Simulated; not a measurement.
## Elastic-constant calculation, with input and output: Na

The run: elastic-constant calculation of Na (1 atom in the cell). Method and program: DFT, LDA, all-electron LAPW, no spin polarisation.

The structure derives from an entry of the Crystallography Open Database. Figures and captions count atoms from 1; the log counts them from 0 in places.

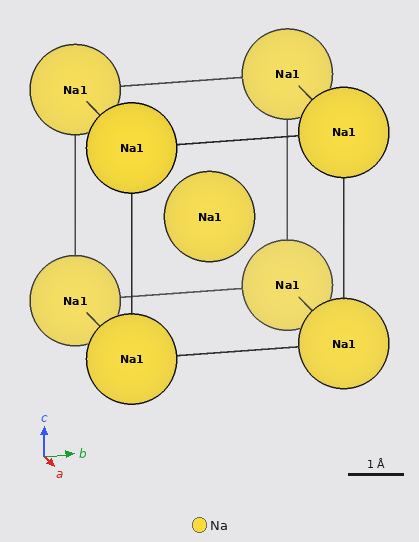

The input geometry (spheres-only view of the cell 2 times as large as that of the calculation, set on its symmetry axes, seen slightly off an axis; atoms are numbered from 1 in the order of the input). An atom can appear more than once, as a periodic image.

### Input
```yaml
crystal:
  lattice:
    - [-2.02851950306, 2.02851950306, 2.02851950306]
    - [2.02851950306, -2.02851950306, 2.02851950306]
    - [2.02851950306, 2.02851950306, -2.02851950306]
  atoms:
    - { symbol: Na, position: [0.0, 0.0, 0.0] }
kpoints:
  mp_grid: { grid: [16, 16, 16] }
scf:
  occupations: { method: fermi_dirac, width: 0.08 }
hamiltonian:
  xc: lda
  pseudopotentials: { kind: all_electron, lapw: { basis_error: 0.001 } }
elastic:
  mode: relaxed_ion
  stencil: two_point
  amplitude: 0.005
accuracy: medium
```

Launched with:
```bash
dft run input.yaml --threads 1 --pin off --max-ram 2560MiB --backend cpu --events-out ev --progress --plain --runs-dir out
```

### Output
```
LAPW: plane waves up to 5.047 Å⁻¹, error target 1.0e-3 eV per atom; small_component_spin mean_spin; Na in spheres of 1.704 Å, 9 of its electrons in bands, Dirac shells [] (how accurate: hamiltonian.pseudopotentials.lapw.basis_error, Limitations)
Engine: dft, aarch64-unknown-linux-gnu
Pseudopotentials: kind: all_electron
Pseudopotential: Na, LAPW, valence charge 9, lapw/all_electron/scalar/gaussian/Na, Koelling and Harmon's equation, gaussian nucleus
Functional definition: SPW92
  exchange = slater_x
  correlation = pw_c
Crystal: 1 atoms, lattice volume = 33.389 Å³
Basis set: ecut = 97.03500758495557 eV, 79 PW (Γ), exchange–correlation at level 2
Bands: 9, of which v1, the nominal top of the filled ones, is band 5 counted from 1 (4 counted from 0)
Symmetry: 48 space group operations
Space group: Im-3m (ITA 229), of the structure as read, at distance tolerance 3.2e-5 Å
k-points: 145 of 4096
Non-local potential: Na, projectors of the file, none
Initial density: superposition of atomic densities (chi_scale 0.1, normalization cell)
Initial wavefunctions: plane waves of lowest kinetic energy (no species holds an atomic orbital)
Functional: x = slater, c = lda
iter 1 solved again at ethr=2.39e-5 eV; its pass at ethr=1.00e-1 eV (dr2=2.15e-3 eV) is discarded
SCF iter   1: F=—  HF=-4400.329541 eV  |F-HF|=—  |Δ(HF+E_count)|=         —  Δρ=2.27e-3  dr2=2.15e-3  ethr=2.39e-5  ⟨swp⟩=3.8  Hψ=10651  notcnv=0
preconditioner: auto → Kerker (q_TF=auto, 2.193 Å⁻¹)  [metal: Δε(μ)=0.065 eV  Ē_g=8.350 eV  σ=0.080 eV  W_gap=0.20  n_scr=12 (ndim 8)  ℏωp=6.4 eV  f_vac=0.000  D(μ)=0.43/eV (n_scr^D=0)]
SCF iter   2: F=—  HF=-4400.327356 eV  |F-HF|=—  |Δ(HF+E_count)|=   2.18e-3  Δρ=1.54e-3  dr2=1.09e-3  ethr=2.39e-5  ⟨swp⟩=2.0  Hψ=3642  notcnv=0
SCF iter   3: F=—  HF=-4400.327203 eV  |F-HF|=—  |Δ(HF+E_count)|=   1.53e-4  Δρ=7.10e-4  dr2=2.79e-4  ethr=1.21e-5  ⟨swp⟩=2.0  Hψ=3639  notcnv=0
SCF iter   4: F=—  HF=-4400.327224 eV  |F-HF|=—  |Δ(HF+E_count)|=   2.17e-5  Δρ=3.71e-4  dr2=8.30e-5  ethr=3.10e-6  ⟨swp⟩=2.0  Hψ=3639  notcnv=0
iter 5 solved again at ethr=6.30e-9 eV; its pass at ethr=9.22e-7 eV (dr2=5.67e-7 eV) is discarded
SCF iter   5: F=—  HF=-4400.327274 eV  |F-HF|=—  |Δ(HF+E_count)|=   5.00e-5  Δρ=4.12e-5  dr2=5.67e-7  ethr=6.30e-9  ⟨swp⟩=2.3  Hψ=6242  notcnv=0
SCF iter   6: F=—  HF=-4400.327274 eV  |F-HF|=—  |Δ(HF+E_count)|=   7.62e-8  Δρ=9.54e-6  dr2=2.55e-8  ethr=6.30e-9  ⟨swp⟩=2.0  Hψ=3639  notcnv=0
SCF iter   7: F=—  HF=-4400.327274 eV  |F-HF|=—  |Δ(HF+E_count)|=   1.39e-8  Δρ=1.08e-6  dr2=3.48e-10  ethr=2.84e-10  ⟨swp⟩=2.1  Hψ=3650  notcnv=0
SCF iter   8: F=—  HF=-4400.327274 eV  |F-HF|=—  |Δ(HF+E_count)|=  6.14e-10  Δρ=2.29e-7  dr2=1.34e-11  ethr=3.87e-12  ⟨swp⟩=2.6  Hψ=3732  notcnv=0
SCF iter   9: F=-4400.327274 eV  HF=-4400.327274 eV  |F-HF|=1.82e-12  |Δ(HF+E_count)|=  4.18e-11  Δρ=1.57e-8  dr2=3.62e-14  ethr=1.00e-12  ⟨swp⟩=2.3  Hψ=3688  notcnv=0
SCF 1 converged in 9 iterations: F = -4400.327274 eV  dr2 = 3.62e-14
Crystal: 1 atoms, lattice volume = 33.222 Å³
Basis set: ecut = 97.35981133607474 eV, 79 PW (Γ), exchange–correlation at level 2
Symmetry: 16 space group operations
k-points: 349 of 4096
Initial density: handed on by an earlier stage of this run
Initial wavefunctions: plane waves of lowest kinetic energy (no species holds an atomic orbital; no wavefunctions were taken with the density)
iter 1 solved again at ethr=4.82e-10 eV; its pass at ethr=1.00e-1 eV (dr2=4.34e-8 eV) is discarded
SCF iter   1: F=—  HF=-4400.327269 eV  |F-HF|=—  |Δ(HF+E_count)|=         —  Δρ=7.81e-6  dr2=2.01e-8  ethr=4.82e-10  ⟨swp⟩=8.2  Hψ=35285  notcnv=0
preconditioner: auto → none  [metal: Δε(μ)=0.007 eV  Ē_g=8.381 eV  σ=0.080 eV  W_gap=0.02  n_scr=4 (ndim 8)  ℏωp=6.4 eV  f_vac=0.000  D(μ)=0.43/eV (n_scr^D=0)]
SCF iter   2: F=—  HF=-4400.327269 eV  |F-HF|=—  |Δ(HF+E_count)|=   2.54e-8  Δρ=4.11e-6  dr2=5.68e-9  ethr=2.23e-10  ⟨swp⟩=2.0  Hψ=8759  notcnv=0
iter 3 solved again at ethr=1.37e-12 eV; its pass at ethr=6.31e-11 eV (dr2=1.23e-10 eV) is discarded
SCF iter   3: F=—  HF=-4400.327269 eV  |F-HF|=—  |Δ(HF+E_count)|=   1.36e-8  Δρ=5.72e-7  dr2=1.23e-10  ethr=1.37e-12  ⟨swp⟩=2.0  Hψ=15164  notcnv=0
SCF iter   4: F=—  HF=-4400.327269 eV  |F-HF|=—  |Δ(HF+E_count)|=  5.97e-10  Δρ=7.58e-8  dr2=2.77e-12  ethr=1.37e-12  ⟨swp⟩=2.7  Hψ=8994  notcnv=0
SCF iter   5: F=-4400.327269 eV  HF=-4400.327269 eV  |F-HF|=3.64e-12  |Δ(HF+E_count)|=  2.91e-11  Δρ=2.16e-9  dr2=8.02e-16  ethr=1.00e-12  ⟨swp⟩=2.0  Hψ=8759  notcnv=0
SCF 2 converged in 5 iterations: F = -4400.327269 eV  dr2 = 8.02e-16
Crystal: 1 atoms, lattice volume = 33.555 Å³
Basis set: ecut = 96.71289930562156 eV, 79 PW (Γ), exchange–correlation at level 2
iter 1 solved again at ethr=6.13e-10 eV; its pass at ethr=1.00e-1 eV (dr2=5.51e-8 eV) is discarded
SCF iter   1: F=—  HF=-4400.327226 eV  |F-HF|=—  |Δ(HF+E_count)|=         —  Δρ=7.68e-6  dr2=1.97e-8  ethr=6.13e-10  ⟨swp⟩=8.0  Hψ=35054  notcnv=0
preconditioner: auto → Kerker (q_TF=auto, 2.191 Å⁻¹)  [metal: Δε(μ)=0.038 eV  Ē_g=8.324 eV  σ=0.080 eV  W_gap=0.12  n_scr=12 (ndim 8)  ℏωp=6.4 eV  f_vac=0.000  D(μ)=0.43/eV (n_scr^D=0)]
SCF iter   2: F=—  HF=-4400.327226 eV  |F-HF|=—  |Δ(HF+E_count)|=   2.57e-8  Δρ=5.21e-6  dr2=1.05e-8  ethr=2.19e-10  ⟨swp⟩=2.0  Hψ=8777  notcnv=0
SCF iter   3: F=—  HF=-4400.327226 eV  |F-HF|=—  |Δ(HF+E_count)|=   1.47e-8  Δρ=2.04e-6  dr2=2.22e-9  ethr=1.17e-10  ⟨swp⟩=2.3  Hψ=8891  notcnv=0
SCF iter   4: F=—  HF=-4400.327226 eV  |F-HF|=—  |Δ(HF+E_count)|=   1.82e-9  Δρ=8.83e-7  dr2=4.78e-10  ethr=2.46e-11  ⟨swp⟩=2.0  Hψ=8777  notcnv=0
iter 5 solved again at ethr=1.00e-12 eV; its pass at ethr=5.31e-12 eV (dr2=1.11e-11 eV) is discarded
SCF iter   5: F=—  HF=-4400.327226 eV  |F-HF|=—  |Δ(HF+E_count)|=  1.46e-10  Δρ=1.88e-7  dr2=1.11e-11  ethr=1.00e-12  ⟨swp⟩=2.0  Hψ=14946  notcnv=0
SCF iter   6: F=—  HF=-4400.327226 eV  |F-HF|=—  |Δ(HF+E_count)|=  2.82e-11  Δρ=2.41e-8  dr2=1.82e-13  ethr=1.00e-12  ⟨swp⟩=2.0  Hψ=8777  notcnv=0
SCF iter   7: F=-4400.327226 eV  HF=-4400.327226 eV  |F-HF|=9.09e-13  |Δ(HF+E_count)|=  1.00e-11  Δρ=4.17e-9  dr2=5.16e-15  ethr=1.00e-12  ⟨swp⟩=2.0  Hψ=8777  notcnv=0
SCF 3 converged in 7 iterations: F = -4400.327226 eV  dr2 = 5.16e-15
Crystal: 1 atoms, lattice volume = 33.388 Å³
Basis set: ecut = 97.03541189959297 eV, 79 PW (Γ), exchange–correlation at level 2
Symmetry: 8 space group operations
k-points: 621 of 4096
iter 1 solved again at ethr=8.26e-10 eV; its pass at ethr=1.00e-1 eV (dr2=7.43e-8 eV) is discarded
SCF iter   1: F=—  HF=-4400.327255 eV  |F-HF|=—  |Δ(HF+E_count)|=         —  Δρ=7.95e-6  dr2=2.54e-8  ethr=8.26e-10  ⟨swp⟩=7.8  Hψ=61932  notcnv=1
preconditioner: auto → Kerker (q_TF=auto, 2.193 Å⁻¹)  [metal: Δε(μ)=0.005 eV  Ē_g=8.355 eV  σ=0.080 eV  W_gap=0.02  n_scr=10 (ndim 8)  ℏωp=6.4 eV  f_vac=0.000  D(μ)=0.43/eV (n_scr^D=0)]
SCF iter   2: F=—  HF=-4400.327255 eV  |F-HF|=—  |Δ(HF+E_count)|=   2.56e-8  Δρ=5.58e-6  dr2=1.43e-8  ethr=2.82e-10  ⟨swp⟩=2.0  Hψ=15641  notcnv=0
iter 3 solved again at ethr=5.78e-12 eV; its pass at ethr=1.59e-10 eV (dr2=5.20e-10 eV) is discarded
SCF iter   3: F=—  HF=-4400.327255 eV  |F-HF|=—  |Δ(HF+E_count)|=   1.62e-8  Δρ=1.09e-6  dr2=5.20e-10  ethr=5.78e-12  ⟨swp⟩=2.0  Hψ=27036  notcnv=0
SCF iter   4: F=—  HF=-4400.327255 eV  |F-HF|=—  |Δ(HF+E_count)|=  1.76e-10  Δρ=1.93e-7  dr2=9.59e-12  ethr=5.78e-12  ⟨swp⟩=2.0  Hψ=15641  notcnv=0
SCF iter   5: F=—  HF=-4400.327255 eV  |F-HF|=—  |Δ(HF+E_count)|=  2.12e-10  Δρ=1.06e-7  dr2=2.58e-12  ethr=1.00e-12  ⟨swp⟩=2.0  Hψ=15641  notcnv=0
SCF iter   6: F=—  HF=-4400.327255 eV  |F-HF|=—  |Δ(HF+E_count)|=  3.09e-11  Δρ=3.26e-8  dr2=2.49e-13  ethr=1.00e-12  ⟨swp⟩=2.0  Hψ=15641  notcnv=0
SCF iter   7: F=-4400.327255 eV  HF=-4400.327255 eV  |F-HF|=9.09e-13  |Δ(HF+E_count)|=    0.00e0  Δρ=3.49e-9  dr2=2.85e-15  ethr=1.00e-12  ⟨swp⟩=2.0  Hψ=15641  notcnv=0
SCF 4 converged in 7 iterations: F = -4400.327255 eV  dr2 = 2.85e-15
iter 1 solved again at ethr=4.53e-10 eV; its pass at ethr=1.00e-1 eV (dr2=4.08e-8 eV) is discarded
SCF iter   1: F=—  HF=-4400.327255 eV  |F-HF|=—  |Δ(HF+E_count)|=         —  Δρ=7.94e-6  dr2=2.54e-8  ethr=4.53e-10  ⟨swp⟩=8.1  Hψ=62981  notcnv=1
SCF iter   2: F=—  HF=-4400.327255 eV  |F-HF|=—  |Δ(HF+E_count)|=   2.50e-8  Δρ=5.58e-6  dr2=1.43e-8  ethr=2.82e-10  ⟨swp⟩=2.0  Hψ=15641  notcnv=0
iter 3 solved again at ethr=5.75e-12 eV; its pass at ethr=1.59e-10 eV (dr2=5.17e-10 eV) is discarded
SCF iter   3: F=—  HF=-4400.327255 eV  |F-HF|=—  |Δ(HF+E_count)|=   1.62e-8  Δρ=1.09e-6  dr2=5.17e-10  ethr=5.75e-12  ⟨swp⟩=2.0  Hψ=27036  notcnv=0
SCF iter   4: F=—  HF=-4400.327255 eV  |F-HF|=—  |Δ(HF+E_count)|=  2.08e-10  Δρ=1.89e-7  dr2=9.14e-12  ethr=5.75e-12  ⟨swp⟩=2.0  Hψ=15641  notcnv=0
SCF iter   5: F=—  HF=-4400.327255 eV  |F-HF|=—  |Δ(HF+E_count)|=  1.99e-10  Δρ=9.45e-8  dr2=2.09e-12  ethr=1.00e-12  ⟨swp⟩=2.0  Hψ=15641  notcnv=0
SCF iter   6: F=—  HF=-4400.327255 eV  |F-HF|=—  |Δ(HF+E_count)|=  2.64e-11  Δρ=3.42e-8  dr2=2.80e-13  ethr=1.00e-12  ⟨swp⟩=2.0  Hψ=15641  notcnv=0
SCF iter   7: F=-4400.327255 eV  HF=-4400.327255 eV  |F-HF|=1.82e-12  |Δ(HF+E_count)|=  1.09e-11  Δρ=4.91e-9  dr2=5.90e-15  ethr=1.00e-12  ⟨swp⟩=2.0  Hψ=15641  notcnv=0
SCF 5 converged in 7 iterations: F = -4400.327255 eV  dr2 = 5.90e-15
SCF converged after 9 iterations
Free energy (F): -4400.327274 eV
Harris-Foulkes:  -4400.327274 eV  (|F-HF|=1.82e-12)
Internal energy: -4400.318237 eV  (E = F + TS)
E sigma→0 (E₀):  -4400.322756 eV
Entropy (-TS):   -0.009038 eV (-9.038 meV/atom)
Fermi energy:    1.867056 eV
--- Per-component energies (eV) ---
  E_band       = -238.823116
  E_kinetic    = 4397.383393
  E_xc         = -370.149648
  E_electrostatic = -8427.551981  (all electrons and nuclei)
  E_smearing   = -0.009038  (= −TS)
  E_closure    = 0.000000  (closes the sum)
  E_atoms      = -4398.872023  (free atoms, spherical and without spin; not in F)
  Σ components = -4400.327274   (vs F -4400.327274, Δ=0.00e0)
  Basis errors (estimates in eV, not in F): energy 2.8e-4 per atom: plane waves 2.8e-4 (1.5e-4 summed), levels above the bands 1.7e-48, relativity 1.6e-10, radial functions 8.6e-7, core shells 2.8e-17; eigenvalues (radial functions only) 1.2e-4; not estimated: angular momenta, meshes, grids; target (lapw.basis_error) 1.0e-3; muffin-tin radii Na 1.704 Å
--- Forces (eV/Å), atoms counted from 1 ---
  atom   1  Na    -0.00000000     0.00000000    -0.00000000
  max |Σ_I F_I| component: 3.08e-33 eV/Å
--- Stress (GPa, compression-positive) ---
       -0.020967      -0.000000       0.000000
       -0.000000      -0.020967       0.000000
        0.000000       0.000000      -0.020967
  P = ⅓ Tr σ = -0.0210 GPa (-0.210 kbar)
--- Band table (eV; the first three rows and the last of 145) ---
  k-point 0: bands = ["-50.5401", "-23.0186", "-23.0186", "-23.0186", "-1.6398", "14.1858", "14.1858", "14.1858", "15.3586"]
  k-point 1: bands = ["-50.5399", "-23.0207", "-23.0193", "-23.0186", "-1.5658", "13.2411", "13.7200", "13.9218", "14.7431"]
  k-point 2: bands = ["-50.5395", "-23.0264", "-23.0212", "-23.0186", "-1.3445", "11.5408", "12.9449", "13.4044", "13.9660"]
  k-point 144: bands = ["-50.5337", "-23.0562", "-23.0562", "-23.0562", "6.6190", "6.6190", "7.0799", "7.0799", "7.0799"]
--- Elastic constants: 2 strain directions × 2 members + reference (group order 48) ---
  dense FFT box of the reference and of every strained cell: 12×12×12
  strains applied: 11, 23; error gains: componentwise 1.00 (the most a stress slope's error grows in a printed constant), spectral 1.73 (1 for all six strains in a standard setting)
  C = ∂σ_k/∂η_j (tension-positive GPa; Voigt order 11 22 33 23 13 12):
        10.249      8.437      8.437     -0.000      0.000      0.000
         8.437     10.249      8.437     -0.000     -0.000      0.000
         8.437      8.437     10.249     -0.000      0.000     -0.000
         0.000      0.000     -0.000      7.417     -0.000     -0.000
         0.000     -0.000     -0.000     -0.000      7.417      0.000
         0.000     -0.000      0.000     -0.000     -0.000      7.417
  reference stress σ⁰ (GPa):      0.021      0.021      0.021     -0.000     -0.000      0.000
  no Pulay correction (none for the plane-wave cutoff is built on LAPW): the batch's stresses and constants are at fixed plane waves
  C* (energy form; C + prestress term) asymmetry max|C*_kj − C*_jk| = 3.474e-17 GPa — a small one proves nothing (zero by symmetry where the batch's group is 432, −43m or m−3m); a large one is finite-difference/SCF noise where every solve meets its electron count
  moduli (Voigt/Reuss/Hill, GPa): K = 9.04/9.04/9.04   G = 4.81/1.91/3.36   E = 8.98   ν = 0.335
  mechanically stable: yes (min eigenvalue of sym C = 1.81 GPa)
  where every solve meets its electron count the energy-path curvature estimates C_jj along a normal strain and C_jj − ¼(σ⁰_aa + σ⁰_bb) along a shear (ab), closely only under elastic.basis: deformed
  strain η (Voigt 11):  stress-route row diagonal C_11 = 10.25 GPa, energy-path curvature d²(F+E_count)/dδ²/Ω₀ = 10.25 GPa
         δ    σ_11 (GPa)             F (eV)   n_scf  n_hpsi   n_pw
    -5.000e-3      -0.0313       -4400.3272692       5   80357     80   relax 0 steps, max|allowed force component| 0.00e0 eV/Å
     5.000e-3       0.0712       -4400.3272262       7   97421     80   relax 0 steps, max|allowed force component| 0.00e0 eV/Å
  strain η (Voigt 23):  stress-route row diagonal C_44 = 7.42 GPa, energy-path curvature d²(F+E_count)/dδ²/Ω₀ = 7.41 GPa
         δ    σ_23 (GPa)             F (eV)   n_scf  n_hpsi   n_pw
    -5.000e-3      -0.0371       -4400.3272551       7  173245     80   relax 0 steps, max|allowed force component| 0.00e0 eV/Å
     5.000e-3       0.0371       -4400.3272551       7  174288     80   relax 0 steps, max|allowed force component| 0.00e0 eV/Å
```

### File elastic.tsv
```
# convention: tension-positive GPa; Voigt order 11 22 33 23 13 12; engineering shear strains; stresses and constants hold the Pulay correction, whose part of sigma0, of c and of each member's stress the lines and columns named pulay_correction_..._gpa give (of
# sigma0_gpa = 2.0967467612e-2 2.0967467612e-2 2.0967467612e-2 -5.7902779576e-18 -2.3161111831e-17 3.4741667746e-17
# pulay_correction_withheld = augmented_plane_waves
# c_energy_asymmetry_gpa = 3.4742091262e-17
# group_order = 48
# error_gain_componentwise = 1.0000000000e0	error_gain_spectral = 1.7320508076e0
# k_voigt_gpa = 9.0413396372e0	k_reuss_gpa = 9.0413396372e0	k_hill_gpa = 9.0413396372e0
# g_voigt_gpa = 4.8129032071e0	g_reuss_gpa = 1.9143276224e0	g_hill_gpa = 3.3636154148e0
# youngs_gpa = 8.9775514045e0	poisson = 3.3450919582e-1
# min_eigenvalue_gpa = 1.8120592034e0	stable = true
# k	c_k1_gpa	c_k2_gpa	c_k3_gpa	c_k4_gpa	c_k5_gpa	c_k6_gpa	c_energy_k1_gpa	c_energy_k2_gpa	c_energy_k3_gpa	c_energy_k4_gpa	c_energy_k5_gpa	c_energy_k6_gpa	pulay_correction_c_k1_gpa	pulay_correction_c_k2_gpa	pulay_correction_c_k3_gpa	pulay_correction_c_k4_gpa	pu
```

### Results in brief

| quantity | value |
| --- | --- |
| outcome | converged |
| space group (tolerance 0.01 Å) | Im-3m (229) |
| electrons in bands (core shells apart) | 9 |
| free energy | −4400.3273 eV |
| Fermi energy | 1.867 eV |
| pressure | −0.02 GPa |
| largest force (length of the vector) | under 0.001 eV/Å |
| hardware | 1 thread of Arm Neoverse V2, 24 GiB of memory available, shared host |
| wall time | 39 s |
| peak memory | 0.35 GiB |

### Remarks

Settings chosen away from the usual ones: accuracy = "medium".
